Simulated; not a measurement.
# C₂H₆Br₂GaN: one molecule under many settings

How do the results and run time of C₂H₆Br₂GaN respond when the settings are drawn wide?

Computed with an electronic-structure code, Gaussian basis. Level: the settings change from run to run.

### 1 The molecule

An earlier PBE0-D4 in a triple-zeta def2 set relaxation fixed the geometry.

SMILES `C[N](C)[Ga]([Br])[Br]`, 12 atoms, charge 0, spin multiplicity 1.

Atoms are counted from 1 here; the program's logs count them from 0.

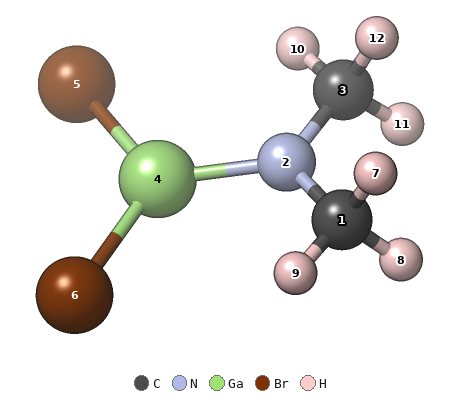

The geometry (carbon dark grey, nitrogen light blue, gallium green, bromine brown, hydrogen pink); atoms are numbered from 1 in the order of the file.

### 2 r2SCAN/def2-SVP

Options: D3(BJ) dispersion, high accuracy.

Contents of in.yaml:

```yaml
crystal:
  periodic: [false, false, false]
  atoms:
    - {symbol: C, position_ang: [-0.552017, -0.732962, 1.118946]}
    - {symbol: N, position_ang: [0.004127, -0.007723, 0.003722]}
    - {symbol: C, position_ang: [1.255133, -0.538691, -0.477986]}
    - {symbol: Ga, position_ang: [-0.792773, 1.433651, -0.722758]}
    - {symbol: Br, position_ang: [0.166412, 2.509442, -2.481246]}
    - {symbol: Br, position_ang: [-2.766846, 2.193865, 0.110740]}
    - {symbol: H, position_ang: [0.134742, -0.728918, 1.976262]}
    - {symbol: H, position_ang: [-0.744293, -1.781340, 0.853419]}
    - {symbol: H, position_ang: [-1.495393, -0.289191, 1.441455]}
    - {symbol: H, position_ang: [1.629155, 0.046709, -1.319608]}
    - {symbol: H, position_ang: [1.141336, -1.578633, -0.812872]}
    - {symbol: H, position_ang: [2.020426, -0.526209, 0.309927]}
basis:
  gaussian: {orbitals: def2-SVP}
hamiltonian: {xc: {name: r2SCAN}, dispersion: d3bj}
accuracy: high
```

Command:

```bash
$ dft run in.yaml --threads 2 --pin off --events-out ev --progress --plain --max-ram 22528MiB --backend cpu
```

Standard output:

```text
Warning: the engine holds no damping parameters fitted to this dispersion correction and functional, so the run takes those fitted to r2scan beside the three-body term, which d3bj leaves out (hamiltonian.dispersion, under Limitations)
Functional definition: r2SCAN
  name "r2SCAN"
  cite "Furness, Kaplan, Ning, Perdew & Sun, J. Phys. Chem. Lett. 11, 8208 (2020) doi:10.1021/acs.jpclett.0c02405"
  cite "Furness, Kaplan, Ning, Perdew & Sun, J. Phys. Chem. Lett. 11, 9248 (2020) doi:10.1021/acs.jpclett.0c03077"
  parent r2scan
  parameter k0 = 0.174
  parameter k1 = 0.065
  parameter a1 = 4.9479
  exchange = r2scan_x(k0 = k0, k1 = k1, a1 = a1)
  correlation = r2scan_c
3606 factors; integrals over basis functions are off by at most 3.4e-8 eV
mean field evaluation 1: about -196097.1654 eV, gradient 6.5e1 eV
mean field evaluation 2: about -196043.1430 eV, gradient 1.5e2 eV
mean field evaluation 4: about -196106.7762 eV, gradient 1.1e1 eV
mean field evaluation 8: about -196106.9849 eV, gradient 3.0e-1 eV
mean field evaluation 16: about -196106.9851 eV, gradient 1.8e-5 eV
mean field -196106.98506824 eV, -7206.7987751691 hartree, gradient 3.5e-8 eV, S^2 0.000000; 0 other end points of the search recorded, 0 dependent functions left out
reference -196106.98506908 eV, -7206.7987752000 hartree; 63, 63 occupied and 105, 105 virtual orbitals, 3606 factors
Total energy: -196107.08523151 eV, -7206.8024561013 hartree
```

It took 26 s on 2 threads of AMD EPYC 7R13, shared host; peak memory 0.85 GiB.

### 3 wPBEh/aug-cc-pVDZ

in.yaml, as its differences from that of step 2:

```diff
@@ -16,4 +16,4 @@
 basis:
-  gaussian: {orbitals: def2-SVP}
-hamiltonian: {xc: {name: r2SCAN}, dispersion: d3bj}
-accuracy: high
+  gaussian: {orbitals: aug-cc-pVDZ}
+hamiltonian: {xc: {name: wPBEh}}
+output: {forces: true}
```

The command is unchanged.

Standard output:

```text
Functional definition: wPBEh
  name "wPBEh"
  cite "Heyd, Scuseria & Ernzerhof, J. Chem. Phys. 118, 8207 (2003) doi:10.1063/1.1564060"
  cite "Krukau, Vydrov, Izmaylov & Scuseria, J. Chem. Phys. 125, 224106 (2006) doi:10.1063/1.2404663"
  cite "Heyd & Scuseria, J. Chem. Phys. 120, 7274 (2004) doi:10.1063/1.1668634"
  cite "Ernzerhof & Perdew, J. Chem. Phys. 109, 3313 (1998) doi:10.1063/1.476928"
  cite "Perdew, Burke & Ernzerhof, Phys. Rev. Lett. 77, 3865 (1996) doi:10.1103/PhysRevLett.77.3865"
  parent pbe
  parameter a = 0.25
  parameter omega = 0.11/bohr
  exchange = wpbe_x - a*pbe_x_sr(omega) + a*exact_x_sr(omega)
  correlation = pbe_c
2404 factors; integrals over basis functions are off by at most 7.1e-4 eV
235 factors; integrals over basis functions are off by at most 4.8e-7 eV
mean field evaluation 1: about -196093.0890 eV, gradient 7.3e1 eV
mean field evaluation 2: about -196031.7535 eV, gradient 1.6e2 eV
mean field evaluation 4: about -196105.7481 eV, gradient 1.1e1 eV
mean field evaluation 8: about -196106.0207 eV, gradient 2.7e-1 eV
mean field evaluation 16: about -196106.0210 eV, gradient 2.3e-5 eV
mean field -196106.02095023 eV, -7206.7633444858 hartree, gradient 2.3e-5 eV, S^2 0.000000; 0 other end points of the search recorded, 0 dependent functions left out
the calculation of the forces begins
reference -196106.02103803 eV, -7206.7633477122 hartree; 63, 63 occupied and 168, 168 virtual orbitals, 2404 factors
Total energy: -196106.02103803 eV, -7206.7633477122 hartree
Atom 0 at    -0.552017    -0.732962     1.118946 Å, force    -0.003394     0.041912    -0.036125 eV/Å
Atom 1 at     0.004127    -0.007723     0.003722 Å, force     0.048422    -0.087021     0.044089 eV/Å
Atom 2 at     1.255133    -0.538691    -0.477986 Å, force    -0.040206     0.037894    -0.003672 eV/Å
Atom 3 at    -0.792773     1.433651    -0.722758 Å, force    -0.019869     0.036380    -0.018010 eV/Å
Atom 4 at     0.166412     2.509442    -2.481246 Å, force     0.080210     0.091896    -0.149095 eV/Å
Atom 5 at    -2.766846     2.193865     0.110740 Å, force    -0.167520     0.065447     0.069657 eV/Å
Atom 6 at     0.134742    -0.728918     1.976262 Å, force     0.125872     0.000846     0.150983 eV/Å
Atom 7 at    -0.744293    -1.781340     0.853419 Å, force    -0.031444    -0.188653    -0.050117 eV/Å
Atom 8 at    -1.495393    -0.289191     1.441455 Å, force    -0.165946     0.081384     0.054004 eV/Å
Atom 9 at     1.629155     0.046709    -1.319608 Å, force     0.062639     0.105869    -0.147954 eV/Å
Atom 10 at     1.141336    -1.578633    -0.812872 Å, force    -0.023095    -0.187659    -0.057454 eV/Å
Atom 11 at     2.020426    -0.526209     0.309927 Å, force     0.134330     0.001705     0.143696 eV/Å
Dipole moment:     0.229242    -0.414614     0.208922 e Å
```

Run time: 25 s. Hardware: 2 threads of AMD EPYC 7R13, shared host; peak memory 1.3 GiB.

Largest force 0.198 eV/Å, dipole 2.49 D.

### 4 B3LYP5/def2-mTZVP

This run has charge +1, multiplicity 2, density fitting with def2-universal-jkfit.

in.yaml, as its differences from that of step 3:

```diff
@@ -16,4 +16,5 @@
 basis:
-  gaussian: {orbitals: aug-cc-pVDZ}
-hamiltonian: {xc: {name: wPBEh}}
-output: {forces: true}
+  gaussian: {orbitals: def2-mTZVP, fitting: {mean_field: def2-universal-jkfit}}
+total_charge: 1
+magnetization: {spin_polarized: true, initial_magnetization: 1}
+hamiltonian: {xc: {name: B3LYP5}}
```

The command is unchanged.

Standard output:

```text
Functional definition: B3LYP5
  name "B3LYP5"
  cite "Stephens, Devlin, Chabalowski & Frisch, J. Phys. Chem. 98, 11623 (1994) doi:10.1021/j100096a001"
  cite "Becke, Phys. Rev. A 38, 3098 (1988) doi:10.1103/PhysRevA.38.3098"
  cite "Lee, Yang & Parr, Phys. Rev. B 37, 785 (1988) doi:10.1103/PhysRevB.37.785"
  cite "Vosko, Wilk & Nusair, Can. J. Phys. 58, 1200 (1980) doi:10.1139/p80-159"
  parameter a0 = 0.2
  parameter ax = 0.72
  parameter ac = 0.81
  exchange = (1 - a0 - ax)*slater_x + ax*b88_x + a0*exact_x
  correlation = (1 - ac)*vwn5_c + ac*lyp_c
1133 factors; integrals over basis functions are off by at most 4.0e-1 eV
mean field evaluation 1: about -196095.6942 eV, gradient 6.8e1 eV
mean field evaluation 2: about -195911.7631 eV, gradient 1.6e2 eV
mean field evaluation 4: about -196112.8457 eV, gradient 3.3e1 eV
mean field evaluation 8: about -196117.9281 eV, gradient 7.2e-1 eV
mean field evaluation 16: about -196117.9273 eV, gradient 9.7e-4 eV
mean field -196117.92729421 eV, -7207.2008945567 hartree, gradient 4.9e-5 eV, S^2 0.755693; 2 other end points of the search recorded, 0 dependent functions left out
reference -196117.92758367 eV, -7207.2009051939 hartree; 63, 62 occupied and 120, 121 virtual orbitals, 1133 factors
Total energy: -196117.92758367 eV, -7207.2009051939 hartree
```

Wall time 31 s (2 threads of AMD EPYC 7R13, shared host); peak memory 1.2 GiB.

⟨S²⟩ 0.756.

### 5 SVWN5/aug-cc-pVTZ

Options: charge +1, multiplicity 2, restricted open-shell orbitals, atoms shaken by 0.03 Å, density fitting with cc-pVTZ-jkfit.

Contents of in.yaml:

```yaml
crystal:
  periodic: [false, false, false]
  atoms:
    - {symbol: C, position_ang: [-0.587735, -0.752606, 1.141536]}
    - {symbol: N, position_ang: [-0.024236, 0.020206, -0.018823]}
    - {symbol: C, position_ang: [1.282286, -0.543793, -0.510007]}
    - {symbol: Ga, position_ang: [-0.758991, 1.480386, -0.720095]}
    - {symbol: Br, position_ang: [0.204477, 2.477864, -2.443825]}
    - {symbol: Br, position_ang: [-2.769455, 2.171649, 0.087650]}
    - {symbol: H, position_ang: [0.121614, -0.737165, 2.007901]}
    - {symbol: H, position_ang: [-0.716929, -1.773175, 0.859546]}
    - {symbol: H, position_ang: [-1.569852, -0.310454, 1.387046]}
    - {symbol: H, position_ang: [1.578268, 0.003564, -1.314370]}
    - {symbol: H, position_ang: [1.168678, -1.565458, -0.839391]}
    - {symbol: H, position_ang: [2.070331, -0.478588, 0.308972]}
basis:
  gaussian: {orbitals: aug-cc-pVTZ, fitting: {mean_field: cc-pVTZ-jkfit}}
total_charge: 1
magnetization: {spin_polarized: false, initial_magnetization: 1}
hamiltonian: {xc: {name: SVWN5}}
output: {forces: true}
```

Command:

```bash
$ dft run in.yaml --threads 2 --pin off --events-out ev --progress --plain --max-ram 22528MiB --backend cuda --devices 0, --max-vram 18GiB
```

Standard output:

```text
Functional definition: SVWN5
  name "SVWN5"
  cite "Dirac, Proc. Camb. Phil. Soc. 26, 376 (1930) doi:10.1017/S0305004100016108"
  cite "Slater, Phys. Rev. 81, 385 (1951) doi:10.1103/PhysRev.81.385"
  cite "Vosko, Wilk & Nusair, Can. J. Phys. 58, 1200 (1980) doi:10.1139/p80-159"
  exchange = slater_x
  correlation = vwn5_c
1038 factors; integrals over basis functions are off by at most 6.9e-1 eV
mean field evaluation 1: about -195792.2023 eV, gradient 1.2e2 eV
mean field evaluation 2: about -195792.2027 eV, gradient 1.2e2 eV
mean field evaluation 4: about -195814.1914 eV, gradient 5.7e1 eV
mean field evaluation 8: about -195820.3424 eV, gradient 3.0e1 eV
mean field evaluation 16: about -195824.7562 eV, gradient 2.9e0 eV
mean field evaluation 32: about -195607.0113 eV, gradient 2.5e2 eV
mean field evaluation 64: about -195824.5715 eV, gradient 3.2e0 eV
mean field evaluation 96: about -195795.0453 eV, gradient 7.7e1 eV
mean field -195824.79992460 eV, -7196.4286624123 hartree, gradient 1.4e-5 eV, S^2 0.750000; 11 other end points of the search recorded, 0 dependent functions left out
the calculation of the forces begins
reference -195824.79998565 eV, -7196.4286646559 hartree; 63, 62 occupied and 390, 391 virtual orbitals, 1038 factors
Total energy: -195824.79998565 eV, -7196.4286646559 hartree
Atom 0 at    -0.587735    -0.752606     1.141536 Å, force     0.363544     2.600810    -1.115484 eV/Å
Atom 1 at    -0.024236     0.020206    -0.018823 Å, force     2.370392    -4.158668     2.180930 eV/Å
Atom 2 at     1.282286    -0.543793    -0.510007 Å, force    -1.943955     0.354490     3.287888 eV/Å
Atom 3 at    -0.758991     1.480386    -0.720095 Å, force    -1.689546     2.018149    -0.702261 eV/Å
Atom 4 at     0.204477     2.477864    -2.443825 Å, force     0.176623    -0.056622    -0.025156 eV/Å
Atom 5 at    -2.769455     2.171649     0.087650 Å, force     0.630912    -0.330602    -0.093999 eV/Å
Atom 6 at     0.121614    -0.737165     2.007901 Å, force    -0.209064     0.140544    -0.340639 eV/Å
Atom 7 at    -0.716929    -1.773175     0.859546 Å, force    -0.036921    -1.298278    -0.450747 eV/Å
Atom 8 at    -1.569852    -0.310454     1.387046 Å, force     0.193693    -0.070748     0.232071 eV/Å
Atom 9 at     1.578268     0.003564    -1.314370 Å, force     1.111982     1.912117    -2.582620 eV/Å
Atom 10 at     1.168678    -1.565458    -0.839391 Å, force    -0.229554    -0.930252     0.131508 eV/Å
Atom 11 at     2.070331    -0.478588     0.308972 Å, force    -0.738104    -0.180939    -0.521492 eV/Å
Dipole moment:     0.772664    -1.342037     0.683324 e Å
```

Wall time 28 s (1 × H100 (card shared with other runs) with 2 threads of AMD EPYC 7R13, shared host); peak host memory 1.1 GiB.

Largest force 5.260 eV/Å.

### 6 B3LYP5/6-31G

This run has charge -1, multiplicity 2, restricted open-shell orbitals, the search for lower states set to full.

Contents of in.yaml:

```yaml
crystal:
  periodic: [false, false, false]
  atoms:
    - {symbol: C, position_ang: [-0.552017, -0.732962, 1.118946]}
    - {symbol: N, position_ang: [0.004127, -0.007723, 0.003722]}
    - {symbol: C, position_ang: [1.255133, -0.538691, -0.477986]}
    - {symbol: Ga, position_ang: [-0.792773, 1.433651, -0.722758]}
    - {symbol: Br, position_ang: [0.166412, 2.509442, -2.481246]}
    - {symbol: Br, position_ang: [-2.766846, 2.193865, 0.110740]}
    - {symbol: H, position_ang: [0.134742, -0.728918, 1.976262]}
    - {symbol: H, position_ang: [-0.744293, -1.781340, 0.853419]}
    - {symbol: H, position_ang: [-1.495393, -0.289191, 1.441455]}
    - {symbol: H, position_ang: [1.629155, 0.046709, -1.319608]}
    - {symbol: H, position_ang: [1.141336, -1.578633, -0.812872]}
    - {symbol: H, position_ang: [2.020426, -0.526209, 0.309927]}
basis:
  gaussian: {orbitals: 6-31G}
total_charge: -1
magnetization: {spin_polarized: false, initial_magnetization: 1}
hamiltonian: {xc: {name: B3LYP5}}
scf: {lower_state_search: full}
```

Command:

```bash
$ dft run in.yaml --threads 2 --pin off --events-out ev --progress --plain --max-ram 22528MiB --backend cpu
```

Standard output:

```text
Functional definition: B3LYP5
  name "B3LYP5"
  cite "Stephens, Devlin, Chabalowski & Frisch, J. Phys. Chem. 98, 11623 (1994) doi:10.1021/j100096a001"
  cite "Becke, Phys. Rev. A 38, 3098 (1988) doi:10.1103/PhysRevA.38.3098"
  cite "Lee, Yang & Parr, Phys. Rev. B 37, 785 (1988) doi:10.1103/PhysRevB.37.785"
  cite "Vosko, Wilk & Nusair, Can. J. Phys. 58, 1200 (1980) doi:10.1139/p80-159"
  parameter a0 = 0.2
  parameter ax = 0.72
  parameter ac = 0.81
  exchange = (1 - a0 - ax)*slater_x + ax*b88_x + a0*exact_x
  correlation = (1 - ac)*vwn5_c + ac*lyp_c
1361 factors; integrals over basis functions are off by at most 3.7e-4 eV
mean field evaluation 1: about -196091.0579 eV, gradient 4.0e1 eV
mean field evaluation 2: about -196091.1665 eV, gradient 4.0e1 eV
mean field evaluation 4: about -196094.1957 eV, gradient 1.4e1 eV
mean field evaluation 8: about -196094.7100 eV, gradient 7.9e-1 eV
mean field evaluation 16: about -196094.7112 eV, gradient 1.6e-4 eV
mean field evaluation 32: about -196094.6144 eV, gradient 2.3e0 eV
mean field evaluation 64: about -195826.5592 eV, gradient 4.9e2 eV
mean field evaluation 96: about -195789.4353 eV, gradient 5.0e2 eV
mean field evaluation 128: about -195826.8390 eV, gradient 4.9e2 eV
mean field evaluation 160: about -196078.4778 eV, gradient 8.0e1 eV
mean field evaluation 192: about -196094.7112 eV, gradient 2.0e-2 eV
mean field evaluation 224: about -196094.6040 eV, gradient 1.5e0 eV
mean field evaluation 256: about -196094.7112 eV, gradient 6.0e-4 eV
mean field evaluation 288: about -196093.5666 eV, gradient 2.2e1 eV
mean field evaluation 320: about -196094.7112 eV, gradient 3.4e-3 eV
mean field -196094.71121249 eV, -7206.3477192899 hartree, gradient 2.6e-5 eV, S^2 0.750000; 12 other end points of the search recorded, 0 dependent functions left out
reference -196094.71149003 eV, -7206.3477294893 hartree; 64, 63 occupied and 62, 63 virtual orbitals, 1361 factors
Total energy: -196094.71149003 eV, -7206.3477294893 hartree
```

It took 72 s on 2 threads of AMD EPYC 7R13, shared host; peak memory 0.9 GiB.

### 7 r2SCAN/def2-SVPD

Options: unrestricted orbitals.

in.yaml, as its differences from that of step 6:

```diff
@@ -16,6 +16,5 @@
 basis:
-  gaussian: {orbitals: 6-31G}
-total_charge: -1
-magnetization: {spin_polarized: false, initial_magnetization: 1}
-hamiltonian: {xc: {name: B3LYP5}}
-scf: {lower_state_search: full}
+  gaussian: {orbitals: def2-SVPD}
+magnetization: {spin_polarized: true, initial_magnetization: 0}
+hamiltonian: {xc: {name: r2SCAN}}
+output: {forces: true}
```

Launched as before.

Standard output:

```text
Functional definition: r2SCAN
  name "r2SCAN"
  cite "Furness, Kaplan, Ning, Perdew & Sun, J. Phys. Chem. Lett. 11, 8208 (2020) doi:10.1021/acs.jpclett.0c02405"
  cite "Furness, Kaplan, Ning, Perdew & Sun, J. Phys. Chem. Lett. 11, 9248 (2020) doi:10.1021/acs.jpclett.0c03077"
  parent r2scan
  parameter k0 = 0.174
  parameter k1 = 0.065
  parameter a1 = 4.9479
  exchange = r2scan_x(k0 = k0, k1 = k1, a1 = a1)
  correlation = r2scan_c
2190 factors; their error is unknown
mean field evaluation 1: about -196097.5681 eV, gradient 4.7e1 eV
mean field evaluation 2: about -196043.6494 eV, gradient 1.1e2 eV
mean field evaluation 4: about -196107.2990 eV, gradient 8.0e0 eV
mean field evaluation 8: about -196107.5246 eV, gradient 2.4e-1 eV
mean field evaluation 16: about -196107.4215 eV, gradient 1.2e-4 eV
mean field -196107.42152392 eV, -7206.8148146196 hartree, gradient 4.0e-5 eV, S^2 0.000000; 0 other end points of the search recorded, 0 dependent functions left out
the calculation of the forces begins
reference -196107.42156702 eV, -7206.8148162036 hartree; 63, 63 occupied and 165, 165 virtual orbitals, 2190 factors
Total energy: -196107.42156702 eV, -7206.8148162036 hartree
Atom 0 at    -0.552017    -0.732962     1.118946 Å, force    -0.041928     0.027708     0.007295 eV/Å
Atom 1 at     0.004127    -0.007723     0.003722 Å, force    -0.087978     0.159763    -0.080242 eV/Å
Atom 2 at     1.255133    -0.538691    -0.477986 Å, force     0.008773     0.033101    -0.037585 eV/Å
Atom 3 at    -0.792773     1.433651    -0.722758 Å, force     0.008077    -0.014206     0.007470 eV/Å
Atom 4 at     0.166412     2.509442    -2.481246 Å, force     0.039217     0.037492    -0.066044 eV/Å
Atom 5 at    -2.766846     2.193865     0.110740 Å, force    -0.074354     0.025481     0.034156 eV/Å
Atom 6 at     0.134742    -0.728918     1.976262 Å, force     0.165882    -0.002211     0.193145 eV/Å
Atom 7 at    -0.744293    -1.781340     0.853419 Å, force    -0.035814    -0.244841    -0.064638 eV/Å
Atom 8 at    -1.495393    -0.289191     1.441455 Å, force    -0.205298     0.096347     0.070794 eV/Å
Atom 9 at     1.629155     0.046709    -1.319608 Å, force     0.081956     0.127146    -0.183011 eV/Å
Atom 10 at     1.141336    -1.578633    -0.812872 Å, force    -0.030168    -0.244137    -0.069588 eV/Å
Atom 11 at     2.020426    -0.526209     0.309927 Å, force     0.171634    -0.001643     0.188248 eV/Å
Dipole moment:     0.236532    -0.427797     0.215569 e Å
```

It took 29 s on 2 threads of AMD EPYC 7R13, shared host.

Largest force 0.256 eV/Å, dipole 2.57 D, ⟨S²⟩ 0.000.

[end of part 1 of 2]
